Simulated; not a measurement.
## VNHCl₂F: molecular dynamics

The run: molecular dynamics of VNHCl₂F. Method and program: RKS BLYP/6-31G*.

The geometry comes from this level: PBE0-D4/def2-TZVP.

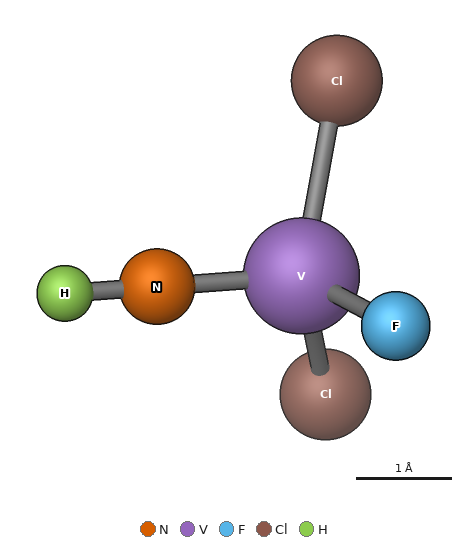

*The input geometry (ball-and-stick view, seen at a tilt). Sticks mark near contacts.*

Bond lengths as drawn: Cl–V 2.14 Å, F–V 1.72 Å, H–N 1.01 Å and N–V 1.59 Å.

### The input
```yaml
crystal:
  periodic: [false, false, false]
  atoms:
    - {symbol: N, position_ang: [-0.327808, 0.271248, 1.104747]}
    - {symbol: V, position_ang: [0.186365, -0.158406, -0.335324]}
    - {symbol: F, position_ang: [1.521419, -1.226994, -0.144098]}
    - {symbol: Cl, position_ang: [-1.445252, -1.124819, -1.330551]}
    - {symbol: Cl, position_ang: [0.763839, 1.629289, -1.363573]}
    - {symbol: H, position_ang: [-0.656564, 0.545683, 2.022599]}
basis:
  gaussian: {orbitals: "6-31G*"}
hamiltonian: {xc: {name: BLYP}}
md: {timestep: 0.5 fs, n_steps: 20, ensemble: nvt_nose_hoover, temperature: 1500, initial_velocities: maxwell_boltzmann, seed: 465}
```

Run as:
```bash
dft run in.yaml --threads 4 --pin off --events-out ev --progress --plain --max-ram 10444MiB
```

### Output
```
Functional definition: BLYP
  name "BLYP"
  cite "Becke, Phys. Rev. A 38, 3098 (1988) doi:10.1103/PhysRevA.38.3098"
  cite "Lee, Yang & Parr, Phys. Rev. B 37, 785 (1988) doi:10.1103/PhysRevB.37.785"
  parameter beta = 0.0042
  parameter a = 0.04918
  parameter b = 0.132
  parameter c = 0.2533
  parameter d = 0.349
  exchange = b88_x(beta = beta)
  correlation = lyp_c(a = a, b = b, c = c, d = d)
1232 factors; their error is unknown
mean field evaluation 1: about -54942.2129 eV, gradient 9.5e1 eV
mean field evaluation 2: about -54493.5517 eV, gradient 4.8e2 eV
mean field evaluation 4: about -54937.6107 eV, gradient 1.1e2 eV
mean field evaluation 8: about -54958.8390 eV, gradient 2.6e-1 eV
mean field -54958.83920967 eV, -2019.7000885161 hartree, gradient 6.8e-6 eV, S^2 0.000000; 0 other end points of the search recorded, 0 dependent functions left out
the calculation of the forces begins
reference -54958.83960925 eV, -2019.7001032003 hartree; 37, 37 occupied and 69, 69 virtual orbitals, 1232 factors
md step     0: t =     0.00 fs  T =  1500.0 K  F+E_penalty+E_count = -54958.83920967 eV  E_kin = 0.775560 eV  conserved = -54958.06364967 eV  (50 SCF iters)
these checks for a lower state are left out or cut short: starts, cluster_reference, orbital_swaps, neighbouring_geometries, increment
1232 factors; their error is unknown
mean field evaluation 16: about -54958.8229 eV, gradient 2.5e-5 eV
mean field -54958.82292386 eV, -2019.6994900239 hartree, gradient 1.3e-5 eV, S^2 0.000000; 0 other end points of the search recorded, 0 dependent functions left out
[... from here on the field's lines of each further geometry are left out, up to the last ...]
md step     1: t =     0.50 fs  T =  1469.1 K  F+E_penalty+E_count = -54958.82292386 eV  E_kin = 0.759586 eV  conserved = -54958.06333763 eV  (35 SCF iters)
md step     2: t =     1.00 fs  T =  1396.1 K  F+E_penalty+E_count = -54958.78446904 eV  E_kin = 0.721849 eV  conserved = -54958.06262115 eV  (35 SCF iters)
md step     3: t =     1.50 fs  T =  1300.5 K  F+E_penalty+E_count = -54958.73423740 eV  E_kin = 0.672406 eV  conserved = -54958.06183633 eV  (35 SCF iters)
md step     4: t =     2.00 fs  T =  1205.0 K  F+E_penalty+E_count = -54958.68419735 eV  E_kin = 0.623012 eV  conserved = -54958.06119678 eV  (35 SCF iters)
md step     5: t =     2.50 fs  T =  1128.7 K  F+E_penalty+E_count = -54958.64436509 eV  E_kin = 0.583587 eV  conserved = -54958.06080305 eV  (35 SCF iters)
md step     6: t =     3.00 fs  T =  1083.8 K  F+E_penalty+E_count = -54958.62099780 eV  E_kin = 0.560349 eV  conserved = -54958.06069280 eV  (35 SCF iters)
md step     7: t =     3.50 fs  T =  1073.5 K  F+E_penalty+E_count = -54958.61584424 eV  E_kin = 0.555036 eV  conserved = -54958.06087838 eV  (35 SCF iters)
md step     8: t =     4.00 fs  T =  1092.2 K  F+E_penalty+E_count = -54958.62593329 eV  E_kin = 0.564687 eV  conserved = -54958.06135081 eV  (35 SCF iters)
md step     9: t =     4.50 fs  T =  1125.5 K  F+E_penalty+E_count = -54958.64384041 eV  E_kin = 0.581940 eV  conserved = -54958.06204786 eV  (34 SCF iters)
md step    10: t =     5.00 fs  T =  1153.3 K  F+E_penalty+E_count = -54958.65888165 eV  E_kin = 0.596278 eV  conserved = -54958.06280300 eV  (34 SCF iters)
md step    11: t =     5.50 fs  T =  1154.6 K  F+E_penalty+E_count = -54958.65999064 eV  E_kin = 0.596952 eV  conserved = -54958.06329714 eV  (34 SCF iters)
md step    12: t =     6.00 fs  T =  1117.7 K  F+E_penalty+E_count = -54958.64072695 eV  E_kin = 0.577912 eV  conserved = -54958.06313832 eV  (34 SCF iters)
md step    13: t =     6.50 fs  T =  1050.6 K  F+E_penalty+E_count = -54958.60496617 eV  E_kin = 0.543200 eV  conserved = -54958.06215841 eV  (34 SCF iters)
md step    14: t =     7.00 fs  T =   983.2 K  F+E_penalty+E_count = -54958.56871254 eV  E_kin = 0.508375 eV  conserved = -54958.06080337 eV  (34 SCF iters)
md step    15: t =     7.50 fs  T =   954.1 K  F+E_penalty+E_count = -54958.55283059 eV  E_kin = 0.493328 eV  conserved = -54958.06004640 eV  (35 SCF iters)
md step    16: t =     8.00 fs  T =   984.0 K  F+E_penalty+E_count = -54958.56868816 eV  E_kin = 0.508784 eV  conserved = -54958.06053517 eV  (35 SCF iters)
md step    17: t =     8.50 fs  T =  1059.4 K  F+E_penalty+E_count = -54958.60891796 eV  E_kin = 0.547773 eV  conserved = -54958.06187658 eV  (35 SCF iters)
md step    18: t =     9.00 fs  T =  1142.6 K  F+E_penalty+E_count = -54958.65298617 eV  E_kin = 0.590752 eV  conserved = -54958.06308272 eV  (35 SCF iters)
md step    19: t =     9.50 fs  T =  1197.2 K  F+E_penalty+E_count = -54958.68156446 eV  E_kin = 0.619023 eV  conserved = -54958.06352220 eV  (35 SCF iters)
the calculation of the forces begins
reference -54958.68679951 eV, -2019.6944875462 hartree; 37, 37 occupied and 69, 69 virtual orbitals, 1232 factors
1232 factors; their error is unknown
mean field evaluation 160: about -54956.2336 eV, gradient 3.1e1 eV
mean field -54958.68640066 eV, -2019.6944728886 hartree, gradient 2.2e-5 eV, S^2 0.000000; 1 other end points of the search recorded, 0 dependent functions left out
the calculation of the forces begins
reference -54958.68679951 eV, -2019.6944875462 hartree; 37, 37 occupied and 69, 69 virtual orbitals, 1232 factors
md step    20: t =    10.00 fs  T =  1207.4 K  F+E_penalty+E_count = -54958.68640066 eV  E_kin = 0.624300 eV  conserved = -54958.06322351 eV  (35 SCF iters)
```

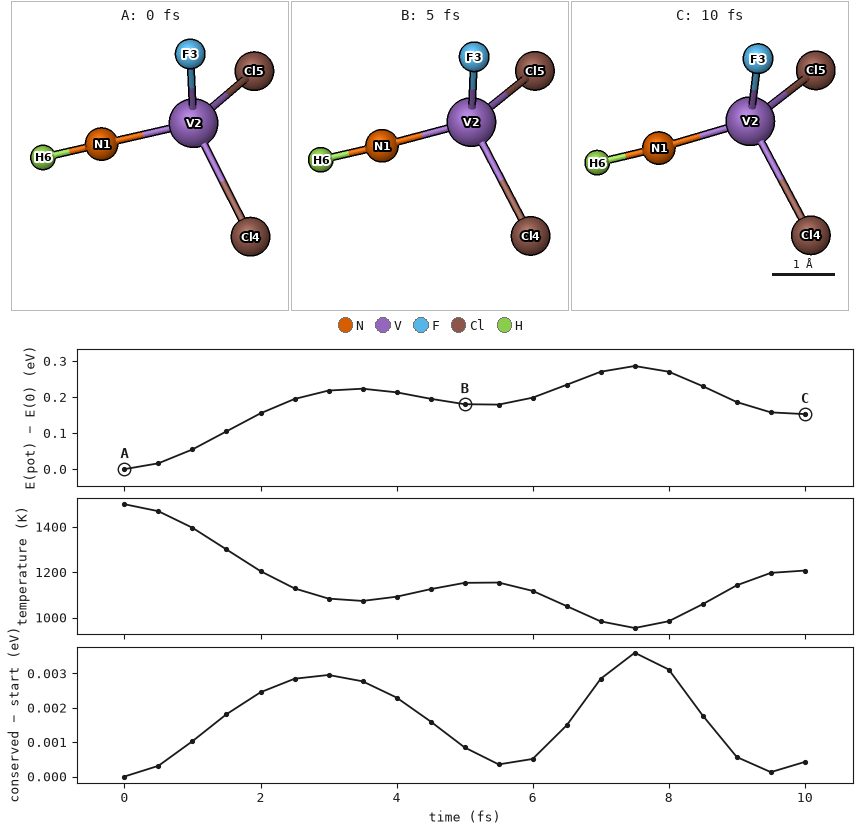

*Frames of the molecular dynamics (ball-and-stick, seen at a tilt) above the curves, on which the letters mark them.*

The trajectory kept here has 21 frames over 10 fs. The temperature starts at 1500 K, ranges from 954 to 1500 K and averages 1091 K over the second half. The potential energy ends 0.153 eV above its first value. The conserved quantity stays within 0.0036 eV. After an unweighted best fit of the last frame on the first, the root-mean-square displacement is 0.09 Å.

```
Total energy: -54958.68679951 eV, -2019.6944875462 hartree
Atom 0 at    -0.403162     0.271514     1.143106 Å, force    -0.346961     0.458251     2.178905 eV/Å
Atom 1 at     0.202291    -0.110585    -0.283309 Å, force    -1.778258    -0.460329    -1.722183 eV/Å
Atom 2 at     1.450175    -1.226703    -0.273773 Å, force     1.743607    -1.324274     0.546560 eV/Å
Atom 3 at    -1.416770    -1.155010    -1.336799 Å, force    -0.093156     0.082438    -0.036027 eV/Å
Atom 4 at     0.782561     1.594257    -1.380392 Å, force     0.372138     1.275969    -0.572339 eV/Å
Atom 5 at    -0.731612     0.413555     2.116174 Å, force     0.102631    -0.032055    -0.394916 eV/Å
Dipole moment:    -0.003781     0.111569     0.528119 e Å
```

### Trajectory as extended XYZ (Å, eV, eV/Å), 21 frames, from step=0 to step=20
```
6
Properties=species:S:1:pos:R:3:forces:R:3 step=0 time_fs=0.0 energy=-54958.83921 temperature=1500.0
N    -0.3278    0.2712    1.1047   -0.4059   0.3396   1.1792
V     0.1864   -0.1584   -0.3353    0.5479  -0.4512  -0.9887
F     1.5214   -1.2270   -0.1441    0.4125  -0.3302   0.0522
Cl   -1.4453   -1.1248   -1.3306   -0.6014  -0.3799  -0.3877
Cl    0.7638    1.6293   -1.3636    0.2357   0.6638  -0.4002
H    -0.6566    0.5457    2.0226   -0.1888   0.1580   0.5451
6
Properties=species:S:1:pos:R:3:forces:R:3 step=1 time_fs=0.5 energy=-54958.82292 temperature=1469.1
N    -0.3296    0.2695    1.1004   -0.8331   0.7057   2.4528
V     0.1872   -0.1557   -0.3315    0.5044  -0.5411  -1.4537
F     1.5165   -1.2259   -0.1510    0.5403  -0.4223   0.1041
Cl   -1.4436   -1.1262   -1.3307   -0.5780  -0.3590  -0.3682
Cl    0.7646    1.6269   -1.3641    0.2478   0.7129  -0.4124
H    -0.6650    0.5432    2.0412    0.1187  -0.0963  -0.3226
6
Properties=species:S:1:pos:R:3:forces:R:3 step=2 time_fs=1.0 energy=-54958.78447 temperature=1396.1
N    -0.3315    0.2679    1.0965   -1.1991   1.0089   3.5544
V     0.1880   -0.1530   -0.3276    0.4586  -0.6240  -1.9022
F     1.5116   -1.2249   -0.1578    0.6673  -0.5150   0.1541
Cl   -1.4419   -1.1276   -1.3309   -0.5540  -0.3376  -0.3485
Cl    0.7653    1.6246   -1.3647    0.2594   0.7608  -0.4243
H    -0.6731    0.5406    2.0589    0.3678  -0.2931  -1.0335
6
Properties=species:S:1:pos:R:3:forces:R:3 step=3 time_fs=1.5 energy=-54958.73424 temperature=1300.5
N    -0.3337    0.2665    1.0931   -1.4906   1.2421   4.4440
V     0.1889   -0.1504   -0.3239    0.4070  -0.6969  -2.3204
F     1.5068   -1.2239   -0.1647    0.7923  -0.6073   0.2018
Cl   -1.4403   -1.1290   -1.3311   -0.5292  -0.3155  -0.3286
Cl    0.7661    1.6224   -1.3653    0.2704   0.8068  -0.4358
H    -0.6804    0.5372    2.0743    0.5500  -0.4292  -1.5610
6
Properties=species:S:1:pos:R:3:forces:R:3 step=4 time_fs=2.0 energy=-54958.68420 temperature=1205.0
N    -0.3361    0.2653    1.0906   -1.7051   1.4073   5.1130
V     0.1898   -0.1477   -0.3203    0.3462  -0.7572  -2.6955
F     1.5020   -1.2230   -0.1715    0.9138  -0.6980   0.2467
Cl   -1.4387   -1.1304   -1.3313   -0.5034  -0.2928  -0.3085
Cl    0.7669    1.6202   -1.3659    0.2808   0.8507  -0.4467
H    -0.6863    0.5328    2.0858    0.6676  -0.5100  -1.9089
6
Properties=species:S:1:pos:R:3:forces:R:3 step=5 time_fs=2.5 energy=-54958.64437 temperature=1128.7
N    -0.3388    0.2643    1.0889   -1.8436   1.5087   5.5636
V     0.1907   -0.1451   -0.3169    0.2732  -0.8028  -3.0167
F     1.4975   -1.2222   -0.1783    1.0306  -0.7861   0.2883
Cl   -1.4372   -1.1319   -1.3315   -0.4765  -0.2693  -0.2882
Cl    0.7677    1.6180   -1.3665    0.2905   0.8922  -0.4570
H    -0.6907    0.5272    2.0928    0.7258  -0.5427  -2.0900
6
Properties=species:S:1:pos:R:3:forces:R:3 step=6 time_fs=3.0 energy=-54958.62100 temperature=1083.8
N    -0.3418    0.2636    1.0882   -1.9065   1.5500   5.7968
V     0.1916   -0.1426   -0.3135    0.1856  -0.8322  -3.2752
F     1.4930   -1.2215   -0.1850    1.1417  -0.8707   0.3266
Cl   -1.4357   -1.1334   -1.3318   -0.4487  -0.2452  -0.2678
Cl    0.7686    1.6159   -1.3672    0.2995   0.9311  -0.4667
H    -0.6933    0.5202    2.0948    0.7285  -0.5330  -2.1137
6
Properties=species:S:1:pos:R:3:forces:R:3 step=7 time_fs=3.5 energy=-54958.61584 temperature=1073.5
N    -0.3451    0.2632    1.0885   -1.8918   1.5326   5.8068
V     0.1925   -0.1401   -0.3103    0.0818  -0.8450  -3.4649
F     1.4887   -1.2209   -0.1917    1.2457  -0.9506   0.3613
Cl   -1.4342   -1.1349   -1.3321   -0.4200  -0.2205  -0.2473
Cl    0.7694    1.6139   -1.3679    0.3078   0.9673  -0.4757
H    -0.6942    0.5120    2.0918    0.6764  -0.4838  -1.9802
6
Properties=species:S:1:pos:R:3:forces:R:3 step=8 time_fs=4.0 energy=-54958.62593 temperature=1092.2
N    -0.3488    0.2630    1.0897   -1.7945   1.4567   5.5806
V     0.1934   -0.1376   -0.3073   -0.0387  -0.8414  -3.5829
F     1.4845   -1.2204   -0.1984    1.3419  -1.0251   0.3922
Cl   -1.4327   -1.1364   -1.3324   -0.3904  -0.1953  -0.2268
Cl    0.7703    1.6119   -1.3687    0.3153   1.0007  -0.4841
H    -0.6934    0.5027    2.0840    0.5664  -0.3957  -1.6790
6
Properties=species:S:1:pos:R:3:forces:R:3 step=9 time_fs=4.5 energy=-54958.64384 temperature=1125.5
N    -0.3528    0.2630    1.0920   -1.6091   1.3221   5.1018
V     0.1943   -0.1352   -0.3045   -0.1754  -0.8227  -3.6296
F     1.4805   -1.2201   -0.2050    1.4293  -1.0932   0.4195
Cl   -1.4313   -1.1379   -1.3327   -0.3602  -0.1696  -0.2065
Cl    0.7712    1.6100   -1.3695    0.3221   1.0314  -0.4919
H    -0.6913    0.4924    2.0722    0.3932  -0.2681  -1.1933
6
Properties=species:S:1:pos:R:3:forces:R:3 step=10 time_fs=5.0 energy=-54958.65888 temperature=1153.3
N    -0.3570    0.2633    1.0951   -1.3326   1.1313   4.3612
V     0.1953   -0.1328   -0.3018   -0.3264  -0.7909  -3.6091
F     1.4767   -1.2199   -0.2116    1.5073  -1.1542   0.4431
Cl   -1.4299   -1.1394   -1.3330   -0.3296  -0.1436  -0.1864
Cl    0.7721    1.6082   -1.3703    0.3283   1.0595  -0.4992
H    -0.6883    0.4814    2.0575    0.1530  -0.1021  -0.5097
6
Properties=species:S:1:pos:R:3:forces:R:3 step=11 time_fs=5.5 energy=-54958.65999 temperature=1154.6
N    -0.3615    0.2638    1.0990   -0.9715   0.8937   3.3761
V     0.1962   -0.1304   -0.2993   -0.4884  -0.7492  -3.5287
F     1.4731   -1.2198   -0.2181    1.5755  -1.2078   0.4634
Cl   -1.4285   -1.1410   -1.3334   -0.2990  -0.1176  -0.1667
Cl    0.7730    1.6065   -1.3711    0.3338   1.0854  -0.5061
H    -0.6849    0.4702    2.0416   -0.1504   0.0955   0.3621
6
Properties=species:S:1:pos:R:3:forces:R:3 step=12 time_fs=6.0 energy=-54958.64073 temperature=1117.7
N    -0.3662    0.2645    1.1034   -0.5513   0.6307   2.2182
V     0.1970   -0.1281   -0.2970   -0.6573  -0.7012  -3.3990
F     1.4697   -1.2199   -0.2245    1.6337  -1.2536   0.4805
Cl   -1.4271   -1.1425   -1.3337   -0.2689  -0.0917  -0.1477
Cl    0.7740    1.6048   -1.3720    0.3389   1.1094  -0.5128
H    -0.6818    0.4593    2.0266   -0.4951   0.3064   1.3607
6
Properties=species:S:1:pos:R:3:forces:R:3 step=13 time_fs=6.5 energy=-54958.60497 temperature=1050.6
N    -0.3709    0.2652    1.1083   -0.1243   0.3781   1.0385
V     0.1979   -0.1258   -0.2948   -0.8277  -0.6509  -3.2324
F     1.4665   -1.2202   -0.2309    1.6820  -1.2915   0.4950
Cl   -1.4258   -1.1441   -1.3341   -0.2399  -0.0663  -0.1295
Cl    0.7750    1.6032   -1.3729    0.3436   1.1321  -0.5195
H    -0.6799    0.4490    2.0149   -0.8336   0.4986   2.3480
6
Properties=species:S:1:pos:R:3:forces:R:3 step=14 time_fs=7.0 energy=-54958.56871 temperature=983.2
N    -0.3757    0.2661    1.1133    0.2334   0.1810   0.0587
V     0.1987   -0.1236   -0.2928   -0.9946  -0.6025  -3.0419
F     1.4635   -1.2206   -0.2372    1.7206  -1.3216   0.5071
Cl   -1.4245   -1.1456   -1.3344   -0.2126  -0.0418  -0.1125
Cl    0.7760    1.6017   -1.3739    0.3482   1.1541  -0.5265
H    -0.6801    0.4400    2.0087   -1.0949   0.6308   3.1151
6
Properties=species:S:1:pos:R:3:forces:R:3 step=15 time_fs=7.5 energy=-54958.55283 temperature=954.1
N    -0.3804    0.2669    1.1183    0.4461   0.0771  -0.4979
V     0.1994   -0.1214   -0.2909   -1.1532  -0.5594  -2.8384
F     1.4607   -1.2212   -0.2435    1.7497  -1.3438   0.5173
Cl   -1.4232   -1.1472   -1.3348   -0.1876  -0.0185  -0.0968
Cl    0.7770    1.6002   -1.3749    0.3527   1.1759  -0.5340
H    -0.6828    0.4325    2.0100   -1.2077   0.6688   3.4498
6
Properties=species:S:1:pos:R:3:forces:R:3 step=16 time_fs=8.0 energy=-54958.56869 temperature=984.0
N    -0.3851    0.2678    1.1232    0.4754   0.0762  -0.5164
V     0.2002   -0.1192   -0.2891   -1.3007  -0.5237  -2.6287
F     1.4581   -1.2219   -0.2497    1.7694  -1.3581   0.5259
Cl   -1.4219   -1.1488   -1.3352   -0.1649   0.0036  -0.0825
Cl    0.7781    1.5989   -1.3759    0.3572   1.1976  -0.5418
H    -0.6884    0.4265    2.0196   -1.1363   0.6045   3.2437
6
Properties=species:S:1:pos:R:3:forces:R:3 step=17 time_fs=8.5 energy=-54958.60892 temperature=1059.4
N    -0.3896    0.2686    1.1281    0.3424   0.1546  -0.0570
V     0.2008   -0.1170   -0.2875   -1.4361  -0.4964  -2.4147
F     1.4558   -1.2229   -0.2558    1.7791  -1.3640   0.5330
Cl   -1.4206   -1.1503   -1.3356   -0.1445   0.0245  -0.0696
Cl    0.7792    1.5976   -1.3770    0.3616   1.2190  -0.5500
H    -0.6968    0.4221    2.0369   -0.9025   0.4623   2.5583
6
Properties=species:S:1:pos:R:3:forces:R:3 step=18 time_fs=9.0 energy=-54958.65299 temperature=1142.6
N    -0.3942    0.2695    1.1329    0.1138   0.2691   0.6847
V     0.2014   -0.1148   -0.2860   -1.5599  -0.4773  -2.1946
F     1.4537   -1.2240   -0.2619    1.7785  -1.3607   0.5388
Cl   -1.4193   -1.1519   -1.3360   -0.1261   0.0444  -0.0577
Cl    0.7803    1.5964   -1.3781    0.3657   1.2397  -0.5581
H    -0.7073    0.4187    2.0604   -0.5719   0.2849   1.5868
6
Properties=species:S:1:pos:R:3:forces:R:3 step=19 time_fs=9.5 energy=-54958.68156 temperature=1197.2
N    -0.3986    0.2705    1.1379   -0.1347   0.3787   1.4852
V     0.2019   -0.1127   -0.2846   -1.6735  -0.4655  -1.9647
F     1.4518   -1.2253   -0.2678    1.7668  -1.3477   0.5433
Cl   -1.4180   -1.1535   -1.3364   -0.1092   0.0636  -0.0466
Cl    0.7814    1.5953   -1.3792    0.3693   1.2589  -0.5657
H    -0.7192    0.4160    2.0876   -0.2188   0.1120   0.5485
6
Properties=species:S:1:pos:R:3:forces:R:3 step=20 time_fs=10.0 energy=-54958.68640 temperature=1207.4
N    -0.4032    0.2715    1.1431   -0.3470   0.4583   2.1789
V     0.2023   -0.1106   -0.2833   -1.7783  -0.4603  -1.7222
F     1.4502   -1.2267   -0.2738    1.7436  -1.3243   0.5466
Cl   -1.4168   -1.1550   -1.3368   -0.0932   0.0824  -0.0360
Cl    0.7826    1.5943   -1.3804    0.3721   1.2760  -0.5723
H    -0.7316    0.4136    2.1162    0.1026  -0.0321  -0.3949
```

### Key numbers

```csv
quantity,value
outcome,finished
mean temperature over the second half,1091 K
trajectory,"20 steps, 10 fs"
ensemble,nvt_nose_hoover
temperature in the input,1500 K
time step,0.5 fs
potential energy (last step),−54958.6868 eV
SCF solution under orbital rotations (last step),stable
largest force (length of the vector) (last step),2.518 eV/Å
dipole moment (last step),2.59 D
hardware,"4 threads of Intel Xeon, 15 GiB of memory available, shared host"
wall time,16 s (CPU time 56 s)
peak memory,0.2 GiB
```

### Remarks

So short a trajectory is not equilibrated.
